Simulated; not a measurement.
# Ca: a phonon dispersion with imaginary modes

Ca, cubic, space group Pm3̄m (No. 221), a = 3.447 Å. The phonons were computed with PBEsol by density-functional perturbation theory on 4 × 4 × 4 wavevectors (a plane-wave cutoff of 420 eV and 12 × 12 × 12 k-points), at the computed lattice constants.

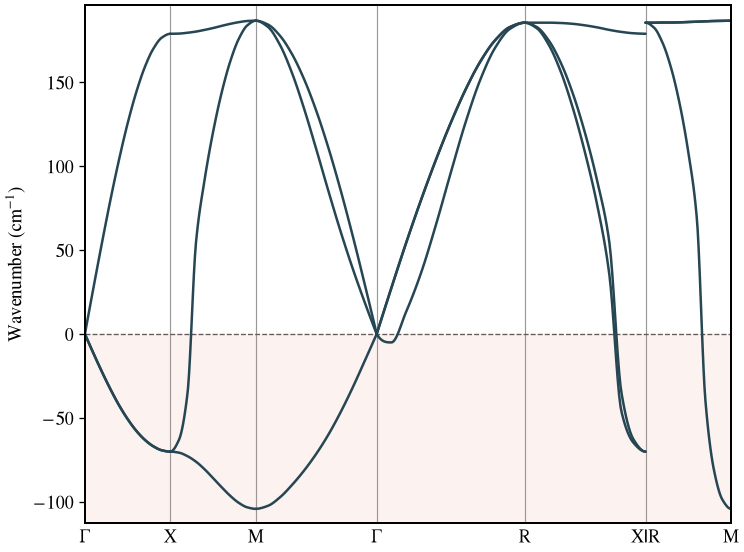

Imaginary frequencies are drawn below zero, as usual. Two branches dip below zero; the softest mode has 104i cm⁻¹, at M. In the harmonic approximation the energy therefore falls when the atoms are displaced along that mode, so this structure of Ca isn't a minimum of the energy with PBEsol. Interpolated over the whole Brillouin zone, roughly 24 % of the modes are imaginary.

This is not the usual form of Ca, which has the space group Fm3̄m.

Run time: 30 s on 4 threads of Intel Xeon 6975P-C (Granite Rapids), shared host (DFPT phonons, PBEsol, Ca, 1 atom, k-mesh 12×12×12, cutoff 420 eV, q-mesh 4×4×4).
